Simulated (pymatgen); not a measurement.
# X-ray and neutron powder patterns of Rb₂SbBr₆

Rb₂SbBr₆, cubic, space group Fm3̄m (No. 225); a = 10.759 Å (computed by DFT). The two patterns below are simulations from the same structure, for Cu Kα radiation (1.5418 Å) and neutrons of 2.0775 Å (without magnetic scattering). The axis Q = 4π sin θ/λ doesn’t depend on the wavelength, so lines of the same planes stand at the same place.

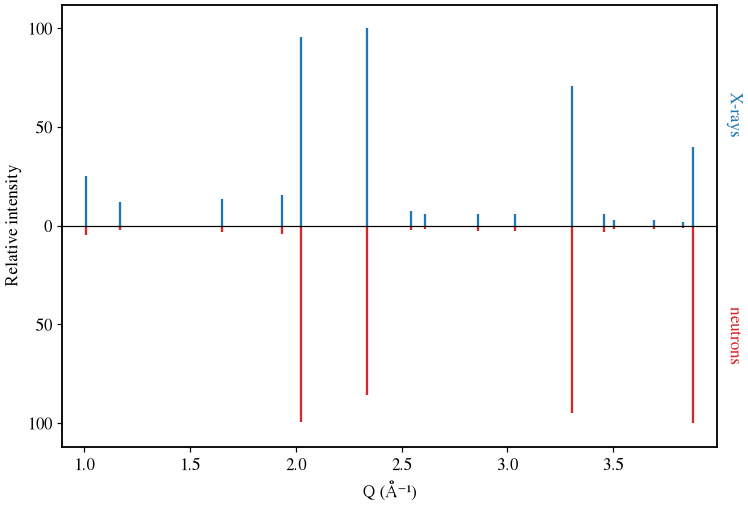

In the range that both cover, (400) (d = 2.690 Å) is the strongest line with X-rays and (622) (d = 1.622 Å) with neutrons. (622) goes from 40 % with X-rays to 100 % with neutrons. X-rays scatter from electrons, so Sb with 51 of them outweighs Br with 35, and the atoms' scattering falls off towards high Q. Neutrons scatter from nuclei, without such a fall-off, and with scattering lengths that have nothing to do with the number of electrons: 5.6 fm for Sb, 7.1 fm for Rb and 6.8 fm for Br. Both patterns are scaled to their strongest line in the range shown; lines under about 1 % are missing. The structure is taken as given: this run doesn't tell whether it is the form that the compound takes at room conditions.

Run times and hardware (pymatgen, Rb2SbBr6), all on 1 thread of Arm Neoverse N1, shared host:

| run | wall time |
| --- | --- |
| X-ray powder pattern | 2.2 s |
| neutron powder pattern | 2.2 s |
